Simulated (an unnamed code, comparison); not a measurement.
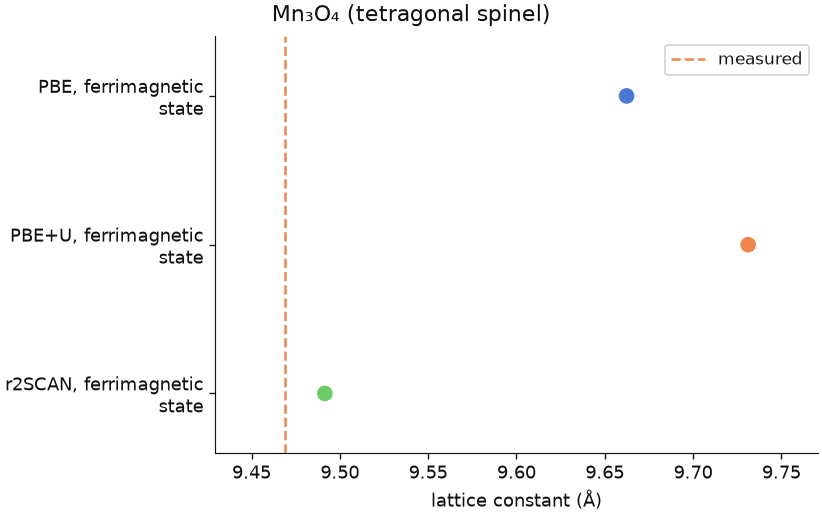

Plotted: lattice constant c (I4_1/amd, standard setting) by several levels of theory beside the measured value for Mn₃O₄ (tetragonal spinel), space group I4_1/amd (No. 141).

How it was computed, with the unnamed code: density functional and related methods for the ideal system with static nuclei, beside a published experiment.

- measurement temperature: 298 K

The measurement: synchrotron powder XRD, Rietveld; polycrystalline, from oxalate, annealed at 1000 C and quenched.

Settings: PBE, ferrimagnetic state: 420 eV, k mesh 8×8×8, own relaxed cell; PBE+U, ferrimagnetic state: 420 eV, k mesh 6×6×6, own relaxed cell; r2SCAN, ferrimagnetic state: 500 eV, k mesh 6×6×6, own relaxed cell.

Levels marked +U use U_eff: Mn 3.9 eV.

Question: What is the measured value?

Answer: The measured value is 9.46885 ± 0.00001 Å.

Question: Which level comes nearest, and how far is each from the measurement?

Answer: Nearest: r2SCAN, ferrimagnetic state. From nearest to farthest: r2SCAN, ferrimagnetic state 9.491 (+0.2 %); PBE, ferrimagnetic state 9.662 (+2.0 %); PBE+U, ferrimagnetic state 9.731 (+2.8 %) (values in Å).

Caveats: about the measurement and the calculation: same axis of the same tetragonal cell, measured at room temperature against static.

Notes kept with the whole set of runs made for this paper; some concern runs or levels that aren't shown here:
- the PBE+U run may lie on a higher electronic state than the lowest, so its differences and fits are less sure
- the PBE run may lie on a higher electronic state than the lowest, so its differences and fits are less sure
- the r2SCAN run may lie on a higher electronic state than the lowest, so its differences and fits are less sure
- Runs in an order other than the parallel one start from the cell relaxed with parallel moments.
- Several PBE runs start on purpose from the saved state of the run before and warn of a different spin seed; their moments stay within 0.005 μB of the ground state's.
- Several PBE+U runs start on purpose from the saved state of the run before and warn of a different spin seed; their moments stay within 0.005 μB of the ground state's.
- Several r2SCAN runs start on purpose from the saved state of the run before and warn of a different spin seed; their moments stay within 0.005 μB of the ground state's.
- Under +U the open shells can settle in a state that is not the lowest; the run searched for lower states on a coarse mesh only.
- Under PBE the reported kind of order, in which the properties are taken, lies 4.8 meV/atom above the lowest one computed (antiferromagnetic, in the primitive chemical cell).
- Under PBE+U the reported kind of order, in which the properties are taken, lies 8.6 meV/atom above the lowest one computed (antiferromagnetic, in the primitive chemical cell).
- Under r2SCAN the reported kind of order, in which the properties are taken, lies 6.7 meV/atom above the lowest one computed (antiferromagnetic, in the primitive chemical cell).

The computed values:

| source | lattice constant (Å) |
| --- | --- |
| PBE, ferrimagnetic state | 9.662 |
| PBE+U, ferrimagnetic state | 9.731 |
| r2SCAN, ferrimagnetic state | 9.491 |
| measured | 9.469 |

Wall times with 14 atoms in the input, where recorded: PBE cell relaxation, 2 min on 4 threads of Intel Xeon 6975P-C (Granite Rapids); PBE+U cell relaxation, 2.5 min on 4 threads of Arm Neoverse V1; r2SCAN cell relaxation, 3.4 min on 4 threads of Intel Xeon at 2.7 GHz. Launch command: `dft run input.yaml --threads 4 --pin off --max-ram 10240MiB --backend cpu --events-out ev --progress --plain --runs-dir out`. Each time covers all that its run computed. The hosts were shared, so the times are rough. The unnamed code was a development build.
